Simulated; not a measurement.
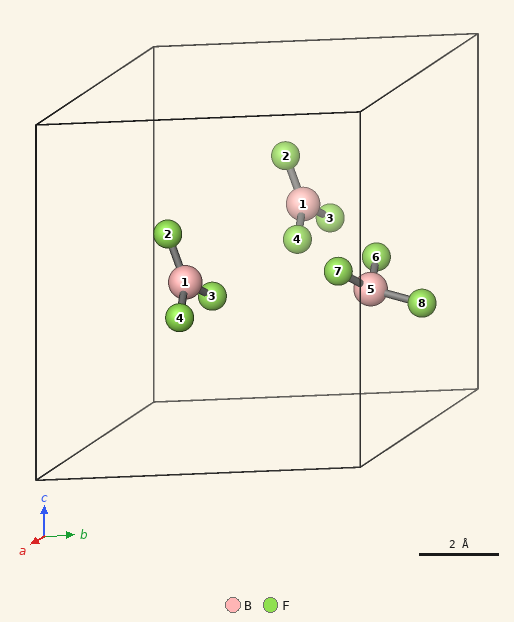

Fig. 1: The structure as given in the input (ball-and-stick view of the cell of the calculation, with the vacuum cut short, seen slightly off an axis; atoms are numbered from 1 in the order of the input). An atom can appear more than once, as a periodic image. Near neighbours in the periodic cell (some may lie outside the picture): B has 3 F at 1.31 to 1.45 Å; F has 1 B at 1.31 to 1.45 Å.

**Single-point calculation of BF₃**

BF₃ (molecule in a box, 8 atoms in the cell), computed with DFT PBE+D3(BJ), scalar-relativistic, plane waves, PAW, no spin polarisation.

The structure derives from an entry of the Crystallography Open Database. It belongs to a series of runs on one base structure; here: the molecular layer at its places in the relaxed adsorbed structure. Figures and captions count atoms from 1; the log counts them from 0 in places.

## Input file
```yaml
crystal:
  lattice:
    - [8.3347933232, 0.0, 0.0]
    - [-4.1673966616, 7.2181427532, 0.0]
    - [0.0, 0.0, 24.233331407]
  atoms:
    - { symbol: B, position: [-0.0241087144, 0.4518055169, 0.6405555751] }
    - { symbol: F, position: [-0.0575075349, 0.3854754623, 0.6909866438] }
    - { symbol: F, position: [-0.1406208621, 0.4929696053, 0.615025619] }
    - { symbol: F, position: [0.1329429425, 0.4913522783, 0.6149994549] }
    - { symbol: B, position: [0.7020015793, 0.9239930966, 0.6032145625] }
    - { symbol: F, position: [0.5321072911, 0.8799100119, 0.6243492586] }
    - { symbol: F, position: [0.7996624164, 0.8595616746, 0.6318070552] }
    - { symbol: F, position: [0.8138332845, 1.1229719575, 0.5946842594] }
basis:
  ecutwfc: 420
kpoints:
  mp_grid: { grid: [2, 2, 1] }
hamiltonian:
  xc: pbe
  dispersion: d3bj
scf:
  occupations: { method: gaussian, width: 0.05 }
output:
  forces: true
  eigenvalues: true
  write_density: true
  volumetric_format: npy
efield:
  axis: 3
  dipole_correction: true
  ramp_width: 0.04
```

Launch command:
```bash
dft run input.yaml --threads 4 --pin off --max-ram 10240MiB --backend cpu --events-out ev --progress --plain --runs-dir out
```

## The program's output
```
Engine: dft, x86_64-unknown-linux-gnu
Pseudopotentials: kind: paw
Pseudopotential: B, paw, valence charge 3, recommended cutoff 420 eV (normal), B.paw
Pseudopotential: F, paw, valence charge 7, recommended cutoff 420 eV (normal), F.paw
Functional definition: PBE
  parameter kappa = 0.804
  parameter beta = 0.06672455060314922
  exchange = pbe_x(kappa = kappa, mu = beta*pi^2/3)
  correlation = pbe_c(beta = beta)
Crystal: 8 atoms, lattice volume = 1457.919 Å³
Basis set: ecut = 420 eV, 28293 PW (Γ), exchange–correlation on 120×120×324 points (8 copies of the dense FFT grid, shifted against one another)
Bands: 32, of which v1, the nominal top of the filled ones, is band 24 counted from 1 (23 counted from 0)
Symmetry: 1 space group operations
Space group: P1 (ITA 1), of the structure as read, at distance tolerance 1.1e-4 Å
k-points: 4
Non-local potential: B, projectors of the file, l = 0: 2, l = 1: 2, l = 2: 1
Non-local potential: F, projectors of the file, l = 0: 2, l = 1: 2, l = 2: 1
PAW form: soft (Blöchl's): semilocal exchange-correlation on the pseudo side does not see the compensation charge
PAW one-centre angular grid: B, 110 points (default); XC on 64 Gauss nodes
PAW one-centre angular grid: F, 110 points (default); XC on 64 Gauss nodes
Initial density: superposition of atomic densities (neutral atoms: chi_scale 0, normalization atom), corrected by the library's trained network
Initial wavefunctions: pseudopotential atomic-orbital guess
Functional: x = pbe(κ = 0.804, μ = 0.2195149727645171), c = pbe(β = 0.06672455060314922)
SCF iter   1: F=—  HF=-5166.523356 eV  |F-HF|=—  |Δ(HF+E_count)|=         —  Δρ=1.08e-3  dr2=2.54e-2  ethr=1.77e-3  p=-0.253 e·Å  D=-3.14e-2 V/Å  ΔV_dip=0.76 eV  dr2_dipole=2.44e-6  V_vac-E_F(+/−)=7.27/6.51 eV  ⟨swp⟩=7.2  Hψ=653  notcnv=0
efield: sawtooth ramp at fractional position 0.1228 (placed from the atoms, in the widest stretch of the axis that holds none; the zero of the levels goes with the place), width 0.0400; the density the first Hamiltonian is built on has a dipole p = -0.253 e·Å; the dipole correction subtracts the counter field D = -3.14e-2 V/Å, which shifts the + side's vacuum level by +0.76 eV against the − side's; the planar-averaged density in the ramp window peaks in size at 2.8e-7 e/Å³
preconditioner: auto → Resta (q_TF=auto, 1.545 Å⁻¹)  ε∞=1.3  [insulator: Δε(μ)=5.719 eV  Ē_g=11.607 eV  σ=0.050 eV  W_gap=1.00  n_scr=82 (ndim 8)  ℏωp=5.8 eV  f_vac=0.893  D(μ)=0.00/eV (n_scr^D=0)  ε∞_Penn≈1.3  vacuum switching on, ρ_ref=9.8e-3 e/Å³]
SCF iter   2: F=—  HF=-5166.521369 eV  |F-HF|=—  |Δ(HF+E_count)|=   1.99e-3  Δρ=6.07e-4  dr2=3.65e-3  ethr=5.29e-5  p=-0.250 e·Å  D=-3.10e-2 V/Å  ΔV_dip=0.75 eV  dr2_dipole=6.74e-6  V_vac-E_F(+/−)=7.31/6.56 eV  ⟨swp⟩=3.2  Hψ=288  notcnv=0  defer=7
SCF iter   3: F=—  HF=-5166.522608 eV  |F-HF|=—  |Δ(HF+E_count)|=   1.24e-3  Δρ=2.30e-4  dr2=7.60e-4  ethr=7.60e-6  p=-0.245 e·Å  D=-3.04e-2 V/Å  ΔV_dip=0.74 eV  dr2_dipole=1.76e-6  V_vac-E_F(+/−)=7.34/6.60 eV  ⟨swp⟩=2.0  Hψ=226  notcnv=0  defer=7
SCF iter   4: F=—  HF=-5166.523649 eV  |F-HF|=—  |Δ(HF+E_count)|=   1.04e-3  Δρ=6.35e-5  dr2=5.17e-5  ethr=1.58e-6  p=-0.241 e·Å  D=-2.99e-2 V/Å  ΔV_dip=0.72 eV  dr2_dipole=1.31e-7  V_vac-E_F(+/−)=7.34/6.62 eV  ⟨swp⟩=4.0  Hψ=247  notcnv=0  defer=7
SCF iter   5: F=—  HF=-5166.523624 eV  |F-HF|=—  |Δ(HF+E_count)|=   2.51e-5  Δρ=4.03e-5  dr2=1.53e-5  ethr=1.08e-7  p=-0.240 e·Å  D=-2.97e-2 V/Å  ΔV_dip=0.72 eV  dr2_dipole=5.91e-9  V_vac-E_F(+/−)=7.34/6.62 eV  ⟨swp⟩=2.0  Hψ=229  notcnv=0  defer=7
SCF iter   6: F=—  HF=-5166.523624 eV  |F-HF|=—  |Δ(HF+E_count)|=   4.03e-7  Δρ=8.00e-6  dr2=3.73e-7  ethr=3.18e-8  p=-0.239 e·Å  D=-2.97e-2 V/Å  ΔV_dip=0.72 eV  dr2_dipole=5.57e-11  V_vac-E_F(+/−)=7.34/6.62 eV  ⟨swp⟩=2.0  Hψ=213  notcnv=0  defer=7
SCF iter   7: F=—  HF=-5166.523624 eV  |F-HF|=—  |Δ(HF+E_count)|=   3.30e-7  Δρ=4.32e-6  dr2=1.43e-7  ethr=2.08e-10  p=-0.239 e·Å  D=-2.97e-2 V/Å  ΔV_dip=0.72 eV  dr2_dipole=1.41e-10  V_vac-E_F(+/−)=7.34/6.62 eV  ⟨swp⟩=19.2  Hψ=781  notcnv=0
SCF iter   8: F=-5166.523624 eV  HF=-5166.523624 eV  |F-HF|=2.38e-8  |Δ(HF+E_count)|=   4.22e-8  Δρ=6.32e-7  dr2=3.10e-9  ethr=2.08e-10  p=-0.239 e·Å  D=-2.97e-2 V/Å  ΔV_dip=0.72 eV  dr2_dipole=4.10e-12  V_vac-E_F(+/−)=7.34/6.62 eV  ⟨swp⟩=9.2  Hψ=579  notcnv=0
SCF 1 converged in 8 iterations: F = -5166.523624 eV  dr2 = 3.10e-9
  greatest PAW one-centre occupation: 0.933 electrons in one spin orbital (limit 2), on the F atom at site 1 (counted from 0), in its partial waves of l = 0
SCF converged after 8 iterations
Free energy (F): -5166.523624 eV
Harris-Foulkes:  -5166.523624 eV  (|F-HF|=2.38e-8)
Internal energy: -5166.523624 eV  (E = F + TS)
E sigma→0 (E₀):  -5166.523624 eV
Fermi energy:    -6.490048 eV
Dipole field:    D = -0.029700 V/Å  (p = -0.239290 e·Å, saw-weighted, corrected)
Work function:   Φ+ = 7.3398 eV   Φ− = 6.6201 eV
Levels:          The Fermi level and band energies are counted from a zero that moves with the ramp; work functions are not
--- Per-component energies (eV) ---
  E_band       = -776.743461
  E_kinetic    = 1325.890583
  E_local      = -17870.948222  (includes V_loc(G=0)·N_el)
  E_nonlocal   = 461.824137
  E_hartree    = 8194.478618
  E_xc         = -535.731316
  E_vxc        = -680.086617  (∫ρ·V_xc dr)
  E_paw        = -1360.307032  (= ΣΔE_a)
  E_vpaw       = -401.879734  (= ΣTr[D̂ρ^β])
  E_aug_tail   = 0.012429  (compensation charges beyond the density's cutoff)
  E_efield     = 0.003553  (sawtooth field / dipole correction)
  E_vefield    = -0.512409  (∫n·V_field dr)
  E_ewald      = 4618.365028
  E_disp       = -0.111404  (pairwise vdW)
  E_smearing   = -0.000000  (= −TS)
  E_closure    = -0.000000  (closes the sum)
  Σ components = -5166.523624   (vs F -5166.523624, Δ=0.00e0)
--- Forces (eV/Å), atoms counted from 1 ---
  atom   1  B     -0.01809492     0.44987127    -0.65723520
  atom   2  F     -0.00378492    -0.17527024     0.28881526
  atom   3  F      0.14622802    -0.11875210     0.18440066
  atom   4  F     -0.12315173    -0.10746244     0.17071247
  atom   5  B     -0.28779400     4.05670024     5.42644488
  atom   6  F      1.43013540    -0.54741192    -2.04610112
  atom   7  F     -1.06039062    -0.40919019    -2.20777073
  atom   8  F     -0.08315085    -3.14844000    -1.15921530
  max |Σ_I F_I| component: 5.09e-5 eV/Å
--- Band table (eV) ---
  k-point 0: bands = ["-31.1588", "-31.0556", "-30.3110", "-30.1729", "-29.9769", "-29.6896", "-14.5168", "-14.0528", "-13.2232", "-13.1163", "-13.0648", "-13.0071", "-12.1789", "-11.8917", "-10.7401", "-10.6207", "-10.3004", "-10.2984", "-10.2418", "-10.2222", "-10.0230", "-9.8769", "-9.4171", "-9.2096", "-3.7710", "-0.3984", "0.1967", "0.5064", "0.5874", "1.1827", "1.2425", "1.8786"]
  k-point 1: bands = ["-31.1561", "-31.0586", "-30.3111", "-30.1731", "-29.9769", "-29.6892", "-14.5361", "-14.0384", "-13.2284", "-13.1089", "-13.0619", "-13.0035", "-12.1444", "-11.9238", "-10.7461", "-10.6407", "-10.3054", "-10.3005", "-10.1954", "-10.1870", "-10.0407", "-9.9038", "-9.4352", "-9.2094", "-3.7523", "0.0195", "0.3864", "0.6291", "0.9379", "0.9921", "1.2514", "1.2733"]
  k-point 2: bands = ["-31.1572", "-31.0574", "-30.3110", "-30.1730", "-29.9771", "-29.6893", "-14.5259", "-14.0471", "-13.2269", "-13.1117", "-13.0595", "-13.0094", "-12.1600", "-11.9046", "-10.7431", "-10.6371", "-10.3062", "-10.2979", "-10.2414", "-10.1719", "-10.0379", "-9.8877", "-9.4300", "-9.2103", "-3.7571", "0.0176", "0.4900", "0.5224", "0.8671", "1.0098", "1.2459", "1.2970"]
  k-point 3: bands = ["-31.1574", "-31.0571", "-30.3110", "-30.1729", "-29.9770", "-29.6895", "-14.5253", "-14.0459", "-13.2256", "-13.1091", "-13.0629", "-13.0096", "-12.1613", "-11.9117", "-10.7411", "-10.6281", "-10.3088", "-10.2953", "-10.2333", "-10.1814", "-10.0563", "-9.8782", "-9.4232", "-9.2103", "-3.7581", "0.0221", "0.4914", "0.5245", "0.8617", "1.0119", "1.2448", "1.3003"]
```

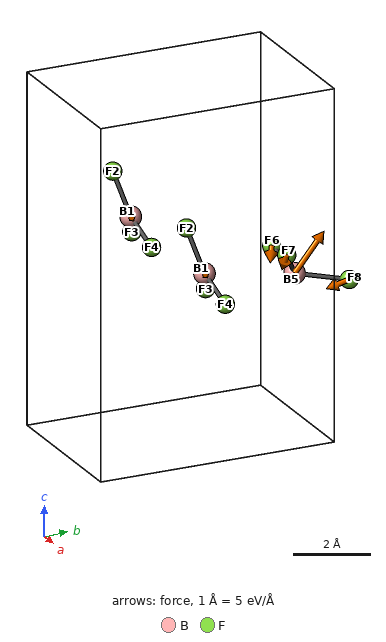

Fig. 2: Forces on the atoms as orange arrows (ball-and-stick view of the cell of the calculation, with the vacuum cut short, seen slightly off an axis; atoms are numbered from 1 in the order of the input); the smallest are left out. The largest act on B5 (6.78 eV/Å); F8 (3.36 eV/Å); F6 (2.56 eV/Å); F7 (2.48 eV/Å). The geometry is not a stationary point of this energy.

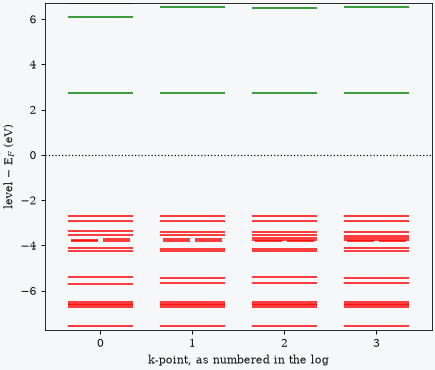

Fig. 3: Kohn–Sham levels near the Fermi level (dotted) at the few k-points that the log prints; levels within 0.02 eV of each other stand side by side. Among these points the highest filled and lowest empty levels are 5.44 eV apart, which is the gap on the mesh.

## Results in brief

```json
{"quantity": "outcome", "value": "converged"}
{"quantity": "electrons treated", "value": "48"}
{"quantity": "free energy", "value": "−5166.5236 eV"}
{"quantity": "Fermi energy", "value": "−6.490 eV"}
{"quantity": "gap on the k-point mesh", "value": "5.44 eV"}
{"quantity": "largest force (length of the vector)", "value": "6.781 eV/Å"}
{"quantity": "hardware", "value": "4 threads of Intel Xeon (Granite Rapids), 32 GiB of memory available, shared host"}
{"quantity": "wall time", "value": "2.4 s (CPU time 8.9 s)"}
{"quantity": "peak memory", "value": "1.5 GiB"}
```
